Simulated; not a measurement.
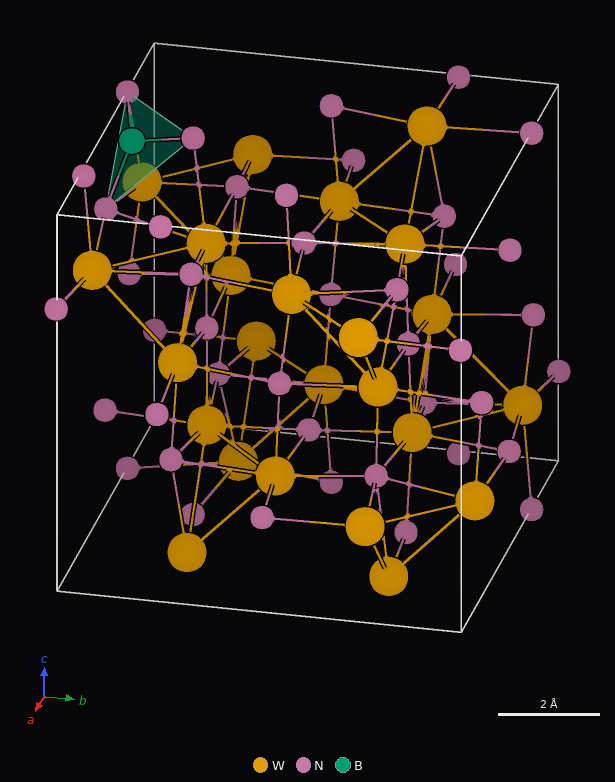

The structure as given in the input (polyhedral view of the cell of the calculation, seen at an oblique angle; polyhedra are completed across the faces of the cell).

Single-point calculation, with input and output: W24BN32 (part 1 of 2)

The run: single-point calculation of W24BN32 (defect cell, 57 atoms in the cell). Method and program: DFT PBE, scalar-relativistic, plane waves, PAW, spin-polarised.

The structure derives from an entry of the Crystallography Open Database.

**Input**
```yaml
crystal:
  lattice:
    - [8.244, 0.0, 0.0]
    - [0.0, 8.244, 0.0]
    - [0.0, 0.0, 8.244]
  atoms:
    - { symbol: W, position: [0.2323655456, 0.2641559294, 0.023851385] }
    - { symbol: W, position: [0.240235728, 0.2476242493, 0.5196064028] }
    - { symbol: W, position: [0.2613555079, 0.7377808899, -0.0200757654] }
    - { symbol: W, position: [0.2625498782, 0.7504993216, 0.4810636755] }
    - { symbol: W, position: [0.7482730666, 0.2611345305, 0.0164855912] }
    - { symbol: W, position: [0.7442633693, 0.2366627505, 0.5162595704] }
    - { symbol: W, position: [0.7608918776, 0.763237285, 0.0135608677] }
    - { symbol: W, position: [0.7605749806, 0.7365072562, 0.5136444188] }
    - { symbol: W, position: [0.0173109251, 0.2568899786, 0.2445419483] }
    - { symbol: W, position: [0.0188487414, 0.2482634587, 0.7398990269] }
    - { symbol: W, position: [-0.0169839287, 0.7581470376, 0.2466633357] }
    - { symbol: W, position: [-0.017412416, 0.741169521, 0.7469331854] }
    - { symbol: W, position: [0.5202305969, 0.2550661592, 0.2503120771] }
    - { symbol: W, position: [0.5223043875, 0.2541340298, 0.7339859761] }
    - { symbol: W, position: [0.4815216485, 0.7540948182, 0.2675798414] }
    - { symbol: W, position: [0.4819383789, 0.7361934595, 0.7666090665] }
    - { symbol: W, position: [0.262518581, -0.0252482017, 0.2642847232] }
    - { symbol: W, position: [0.2255377485, 0.0243938867, 0.7365135313] }
    - { symbol: W, position: [0.2350719201, 0.4765287322, 0.2522629326] }
    - { symbol: W, position: [0.2606023381, 0.5208397995, 0.7554814401] }
    - { symbol: W, position: [0.7644210368, -0.0228305233, 0.2393972962] }
    - { symbol: W, position: [0.743155089, 0.0253516059, 0.7378653001] }
    - { symbol: W, position: [0.7342081656, 0.4762228451, 0.2370038573] }
    - { symbol: W, position: [0.7651242949, 0.5236941173, 0.7385183312] }
    - { symbol: "N", position: [0.2682213262, 0.2225026348, 0.267377922] }
    - { symbol: "N", position: [0.2708147891, 0.2697163556, 0.7715070065] }
    - { symbol: "N", position: [0.2329978947, 0.7246708185, 0.2304362294] }
    - { symbol: "N", position: [0.2344213329, 0.7740399021, 0.7318896522] }
    - { symbol: "N", position: [0.7689543479, 0.2264492902, 0.2687315283] }
    - { symbol: "N", position: [0.7703080777, 0.2763956228, 0.7673589562] }
    - { symbol: "N", position: [0.7329312372, 0.7252532925, 0.2637578732] }
    - { symbol: "N", position: [0.7322126841, 0.7765131334, 0.7636308213] }
    - { symbol: "N", position: [0.2809958713, 0.0013825996, -0.0013525744] }
    - { symbol: "N", position: [0.2500042548, -0.0017125948, 0.5014861939] }
    - { symbol: "N", position: [0.2505799556, 0.4985888344, 0.0022626721] }
    - { symbol: "N", position: [0.2532990802, 0.4980296118, 0.5021998141] }
    - { symbol: "N", position: [0.7560595695, 0.0076071123, -0.0075504974] }
    - { symbol: "N", position: [0.7479067642, -0.0100260189, 0.4942714746] }
    - { symbol: "N", position: [0.7482394059, 0.5069965923, -0.0076475907] }
    - { symbol: "N", position: [0.7529098617, 0.4912372716, 0.4925346641] }
    - { symbol: "N", position: [-0.0063309305, 0.2543775642, -0.0072601804] }
    - { symbol: "N", position: [-0.0063863911, 0.245588798, 0.4932692891] }
    - { symbol: "N", position: [0.0099696408, 0.7553705863, -0.0032358934] }
    - { symbol: "N", position: [0.0076967927, 0.7473635258, 0.4975480686] }
    - { symbol: "N", position: [0.4937725376, 0.2151346494, -0.0035385765] }
    - { symbol: "N", position: [0.4921533657, 0.2485679071, 0.4945435565] }
    - { symbol: "N", position: [0.5071582379, 0.7450504785, 0.0126966785] }
    - { symbol: "N", position: [0.5067113913, 0.750793461, 0.5142365614] }
    - { symbol: "N", position: [0.0119992121, 0.0038938469, 0.2430576277] }
    - { symbol: "N", position: [-0.009817694, -0.0044387711, 0.7444460003] }
    - { symbol: "N", position: [-0.0091883259, 0.5049394054, 0.2464693829] }
    - { symbol: "N", position: [0.0097061694, 0.4957922873, 0.7473389609] }
    - { symbol: "N", position: [0.5097737833, 0.0007940712, 0.2573659402] }
    - { symbol: "N", position: [0.4907969023, -0.0017435516, 0.7830022029] }
    - { symbol: "N", position: [0.4899143898, 0.5003319948, 0.2505994379] }
    - { symbol: "N", position: [0.5093184925, 0.4937912903, 0.7554215932] }
    - { symbol: B, position: [0.4428197165, 0.051364734, -0.0526416759] }
magnetization:
  spin_polarized: true
basis:
  ecutwfc: 420
  fft_grid_basis: typed
kpoints:
  mp_grid: { grid: [2, 2, 2] }
hamiltonian:
  xc: pbe
  pseudopotentials: { kind: paw }
scf:
  occupations: { method: gaussian, width: 0.05 }
  n_extra_bands: 21
output:
  forces: true
  stress: false
  eigenvalues: true
  bader: false
  write_density: false
  volumetric_format: npy
  populations: true
  band_densities:
    - { e_range: [-0.25, 0.25] }
    - { e_range: [-1.2, 0.0] }
    - { e_range: [0.0, 1.2] }
  dos:
    e_range: [-30, 8]
    de: 0.02
    method: { smearing: { sigma: 0.03, scheme: gaussian } }
    projected: { site_lists: { B: [B], "N": ["N"], W: [W] } }
checkpoint:
  read: start.run
  write: ck
  compress: false
  write_wavefunctions: false
  write_every: 100000
```

Command:
```bash
dft run input.yaml --threads 8 --pin off --max-ram 16384MiB --backend cpu --events-out ev --progress --plain --runs-dir out
```

**Output**
```
Warning: checkpoint.read: spin seed differs: saved bf10b05fef44…, current 923a76a06a92…; the loaded state replaces the seed-built initial guess (but the starting_ns of a DFT+U solve that opens without the state's occupation matrices), so the run may converge into the producing seed's basin, or, where the symmetry group that follows from this deck's starting moments and starting_ns does not hold the saved magnetisation, lose that magnetisation at its first build. Where atoms have moved since the state was saved, this difference can also decide whether moments are moved with them. A self-consistent run of this deck without the state starts from its starting moments and, under a DFT+U term, its starting_ns
scf.n_extra_bands = 21 over 250 filled bands (N_el = 499.0): the run solves 271 bands
Engine: dft, aarch64-unknown-linux-gnu
Pseudopotentials: kind: paw
Pseudopotential: W, paw, valence charge 14, recommended cutoff 420 eV (normal), W.paw
Pseudopotential: N, paw, valence charge 5, recommended cutoff 420 eV (normal), N.paw
Pseudopotential: B, paw, valence charge 3, recommended cutoff 420 eV (normal), B.paw
Functional definition: PBE
  parameter kappa = 0.804
  parameter beta = 0.06672455060314922
  exchange = pbe_x(kappa = kappa, mu = beta*pi^2/3)
  correlation = pbe_c(beta = beta)
Crystal: 57 atoms, lattice volume = 560.291 Å³
Basis set: ecut = 420 eV, 11019 PW (Γ), exchange–correlation on 120×120×120 points (8 copies of the dense FFT grid, shifted against one another)
Bands: 271, of which v1, the nominal top of the filled ones, is band 250 counted from 1 (249 counted from 0)
Symmetry: 1 space group operations
Space group: P1 (ITA 1), of the structure as read, at distance tolerance 8.2e-5 Å
k-points: 8
Non-local potential: W, projectors of the file, l = 0: 3, l = 1: 2, l = 2: 2, l = 3: 1
Non-local potential: N, projectors of the file, l = 0: 2, l = 1: 2, l = 2: 1
Non-local potential: B, projectors of the file, l = 0: 2, l = 1: 2, l = 2: 1
PAW form: soft (Blöchl's): semilocal exchange-correlation on the pseudo side does not see the compensation charge
PAW one-centre angular grid: W, 590 points (default); XC on 64 Gauss nodes
PAW one-centre angular grid: N, 110 points (default); XC on 64 Gauss nodes
PAW one-centre angular grid: B, 110 points (default); XC on 64 Gauss nodes
Initial density: read from a saved state, or passed on in memory by an earlier SCF of this step, an earlier step, the calling program or the single point that the run made first
Stability of the state it starts from, as read at its close in the collinear treatment: not read negative (Ritz values of 1 − χ₀K, real part plus size of imaginary part, from 1.1 to 1.1, by its mixing steps under no symmetry); its run was given moments
Initial wavefunctions: pseudopotential atomic-orbital guess
Functional: x = pbe(κ = 0.804, μ = 0.2195149727645171), c = pbe(β = 0.06672455060314922)
iter 1 solved again at ethr=1.15e-7 eV; its pass at ethr=3.10e-3 eV (dr2=5.75e-4 eV) is discarded
SCF iter   1: F=—  HF=-261683.464272 eV  |F-HF|=—  |Δ(HF+E_count)|=         —  Δρ=1.70e-6 (↑1.69e-6 ↓1.70e-6)  dr2=9.04e-8  dr2_m=9.20e-13  M=-0.000 μB ∫|m|=0.000 μB  β_m=0.30  ethr=1.15e-7  ⟨swp⟩=4.9  Hψ=31692  notcnv=0
eigensolver tolerance schedule: the retry pair's looser diagonalisation over-reported the residual by 6356.80 of it (diagonalisation noise at 0.31 of the residual, at the tolerance the schedule requests for it); recorded, not acted on — ethr = c·dr2/N_el stays at c = 1.0e-1
preconditioner: auto → Kerker (q_TF=auto, 2.676 Å⁻¹)  [metal: Δε(μ)=0.023 eV  Ē_g=8.815 eV  σ=0.050 eV  W_gap=0.25  n_scr=178 (ndim 8)  ℏωp=27.5 eV  f_vac=0.015  D(μ)=12.32/eV (n_scr^D=80)]
spin=Collinear: Kerker preconditioning applied to the charge; magnetization (m = ρ↑ − ρ↓) channel mixes plain (no charge-response kernel on spin).
SCF iter   2: F=—  HF=-261683.463605 eV  |F-HF|=—  |Δ(HF+E_count)|=   6.67e-4  Δρ=8.46e-7 (↑8.46e-7 ↓8.44e-7)  dr2=2.57e-8  dr2_m=5.17e-13  M=-0.000 μB ∫|m|=0.000 μB  β_m=0.34  ethr=1.81e-11  ⟨swp⟩=11.0  Hψ=22810  notcnv=0
SCF iter   3: F=-261683.463605 eV  HF=-261683.463605 eV  |F-HF|=1.48e-9  |Δ(HF+E_count)|=   1.14e-9  Δρ=5.60e-7 (↑5.60e-7 ↓5.60e-7)  dr2=1.47e-8  dr2_m=3.06e-13  M=-0.000 μB ∫|m|=0.000 μB  ethr=5.16e-12  ⟨swp⟩=1.5  Hψ=8752  notcnv=0
SCF 1 converged in 3 iterations: F = -261683.463605 eV  dr2 = 1.47e-8
  greatest PAW one-centre occupation: 1.000 electrons in one spin orbital (limit 2), on the W atom at site 7 (counted from 0), in its partial waves of l = 0
NSCF: frozen V_eff on 8 k-points
SCF converged after 3 iterations
Magnetization: -0.0000 μB (249.5000 up, 249.5000 down)
Absolute magnetization: 0.0000 μB (∫|ρ↑−ρ↓|, with the PAW one-centre terms)
Spin contamination: 0.0000 ħ² per cell (⟨S²⟩ above its minimum at these occupations)
Per-site moments (μB) at R_I (Å): [(-1.0311798383744806e-8, 0.8029900644613179), (-1.9123392680968036e-8, 0.8434726479075538), (-9.80835390410171e-9, 0.817769414555893), (-3.736921700794953e-9, 0.8379367998073244), (4.365012456645706e-8, 0.838718576989543), (1.8666889667549308e-8, 0.842319104580054), (-1.1258653766546775e-8, 0.8342734561864945), (-5.889494103402316e-11, 0.8375666409715209), (8.408481548664744e-9, 0.8483544475872167), (-9.515991293523802e-9, 0.8427127719481259), (-1.4864700644640266e-8, 0.8415802713519587), (-4.27217937853791e-8, 0.8395237843529221), (-1.3200700135706748e-7, 0.8363080876664105), (-1.3158826642369963e-7, 0.8194347372235585), (-1.8281384831177976e-8, 0.8432306462285871), (-1.5127332958515407e-8, 0.8304387426198131), (-3.5999685215325265e-8, 0.8117164979010328), (-9.425343231470474e-10, 0.8067960998816067), (-4.891914395639383e-8, 0.836475566166297), (-1.0184846493394271e-7, 0.8433099834648902), (-3.396518967885396e-8, 0.8466155449500623), (2.906941988512673e-9, 0.8372239145721633), (7.48914180445472e-9, 0.8360727450278512), (-9.158597066680616e-9, 0.8376692759199755), (-3.9449968179251814e-9, 0.8428026925660164), (4.227565927994458e-10, 0.8564244991485315), (2.8380603205836944e-9, 0.847131890614122), (-5.398956439168193e-10, 0.8520471999299181), (-2.796959282690662e-9, 0.8466463758647502), (2.077367610439963e-9, 0.8468588014639999), (-6.598421012227561e-10, 0.8517496093980084), (-7.013330030538981e-10, 0.8515500822622457), (1.8429684485263172e-8, 0.6017876809054332), (4.395934082539178e-10, 0.8084540813803163), (1.1612483713168656e-8, 0.8029900644613179), (3.564867175136621e-8, 0.8547511016228054), (8.348269620424625e-8, 0.8342734561864945), (-1.2380286787044619e-8, 0.8372239145721633), (-1.4394818809753038e-8, 0.8398864086311558), (1.2801918181728412e-8, 0.8375666409715209), (-6.805694513374927e-9, 0.819264181637186), (3.5160865904979163e-9, 0.84312938428899), (-1.0302016470914102e-9, 0.849371468984268), (8.714974419813425e-9, 0.8429644173763), (1.7314567359614535e-8, 0.6066886316622754), (3.802852709813347e-8, 0.8209083036718402), (1.0675170754081803e-7, 0.8417800669232277), (-1.3436066721002076e-8, 0.8379367998073244), (-8.099349048143123e-9, 0.8415802713519587), (-1.5768163903838396e-8, 0.8067960998816067), (5.466111458632138e-9, 0.836475566166297), (2.4370700855131324e-8, 0.8376692759199755), (1.0442411457490838e-7, 0.8451352709277338), (2.0205173351810774e-8, 0.6096108325284456), (2.0983724724163962e-8, 0.8360727450278512), (3.8883683205500127e-8, 0.8194347372235585), (1.1245018596468223e-8, 0.6017876809054332)]
Free energy (F): -261683.463605 eV
Harris-Foulkes:  -261683.463605 eV  (|F-HF|=1.48e-9)
Internal energy: -261683.448207 eV  (E = F + TS)
E sigma→0 (E₀):  -261683.455906 eV
Entropy (-TS):   -0.015398 eV (-0.270 meV/atom)
Fermi energy:    20.181409 eV
--- Per-component energies (eV) ---
  E_band       = -1545.346433
  E_kinetic    = 15275.561157
  E_local      = -22673.415843  (includes V_loc(G=0)·N_el)
  E_nonlocal   = 1481.471135
  E_hartree    = 8147.198360
  E_xc         = -8420.967361
  E_vxc        = -8293.361182  (∫ρ·V_xc dr)
  E_paw        = -209665.462055  (= ΣΔE_a)
  E_vpaw       = -3630.000952  (= ΣTr[D̂ρ^β])
  E_aug_tail   = 0.001935  (compensation charges beyond the density's cutoff)
  E_ewald      = -45827.835534
  E_smearing   = -0.015398  (= −TS)
  E_closure    = 0.000000  (closes the sum)
  Σ components = -261683.463605   (vs F -261683.463605, Δ=0.00e0)
--- Forces (eV/Å), atoms counted from 1 ---
  atom   1  W      0.01489033    -0.00486042    -0.00823170
  atom   2  W     -0.00049740     0.00332645    -0.01464364
  atom   3  W      0.00426277     0.00284080    -0.00564923
  atom   4  W      0.00164619    -0.00035336    -0.01989600
  atom   5  W     -0.00304030    -0.00417829    -0.00375113
  atom   6  W      0.00195696    -0.00341262     0.00661468
  atom   7  W      0.00288456    -0.00478324     0.01042758
  atom   8  W      0.00662914    -0.00831661     0.00100428
  atom   9  W      0.00694704     0.00248854     0.00421344
  atom  10  W     -0.02020142     0.00919733     0.00303852
  atom  11  W     -0.00477274     0.00255461    -0.00270520
  atom  12  W     -0.00387193    -0.00036346     0.00506026
  atom  13  W     -0.01446227    -0.00495440    -0.00852319
  atom  14  W      0.00693203     0.00016124     0.00060219
  atom  15  W     -0.01260025    -0.00090670     0.01404798
  atom  16  W     -0.00996031    -0.00623764     0.01140173
  atom  17  W      0.00053088    -0.00162226    -0.00659199
  atom  18  W      0.00621571    -0.01564731     0.00431106
  atom  19  W     -0.00147444     0.00159941    -0.00048966
  atom  20  W     -0.00669650    -0.00226237    -0.00496601
  atom  21  W     -0.00257616    -0.02007178     0.00713202
  atom  22  W      0.00294039     0.02301445    -0.00964051
  atom  23  W      0.00383319    -0.00655553    -0.00288723
  atom  24  W     -0.01060927     0.00249002     0.00068122
  atom  25  N     -0.00003113     0.00096849    -0.00294871
  atom  26  N     -0.00426317    -0.00136812    -0.00168351
  atom  27  N      0.00107869     0.00640840    -0.00827233
  atom  28  N      0.00055123    -0.00201687    -0.00930054
  atom  29  N      0.00150306     0.00509807     0.00246473
  atom  30  N      0.00198884    -0.00590127     0.00305929
  atom  31  N      0.00059072     0.00527862     0.00446124
  atom  32  N     -0.00064232     0.00467747     0.00746821
  atom  33  N     -0.00393611     0.00413337    -0.00092455
  atom  34  N      0.00134190    -0.00097672     0.00658184
  atom  35  N     -0.00008915    -0.00270193     0.00657650
  atom  36  N      0.00238923     0.00123736    -0.00022087
  atom  37  N      0.00525739     0.00338941    -0.00830074
  atom  38  N      0.00081673    -0.00220973    -0.00770425
  atom  39  N      0.00308569     0.00577618     0.00089709
  atom  40  N     -0.00045104    -0.00096112    -0.00478827
  atom  41  N      0.00345487    -0.00058898     0.00367760
  atom  42  N      0.00107191     0.00013678     0.00771401
  atom  43  N      0.00509837    -0.00039065     0.00402928
  atom  44  N      0.00980381     0.00386380    -0.00465868
  atom  45  N      0.00224720    -0.00117619     0.00857165
  atom  46  N      0.00226210     0.00365514    -0.00299892
  atom  47  N      0.00597653    -0.00619265     0.00276954
  atom  48  N      0.01025579     0.00248562     0.00143107
  atom  49  N     -0.00589895    -0.00907765    -0.00178400
  atom  50  N     -0.00455221     0.00597534     0.00137017
```

Cost: the run behind this (57 atoms in its input, 3 SCF iterations) needed 12 min of wall time on 8 threads of Arm Neoverse N1, with a peak memory of 7.8 GiB. The host was shared with other jobs. The program was a development build.
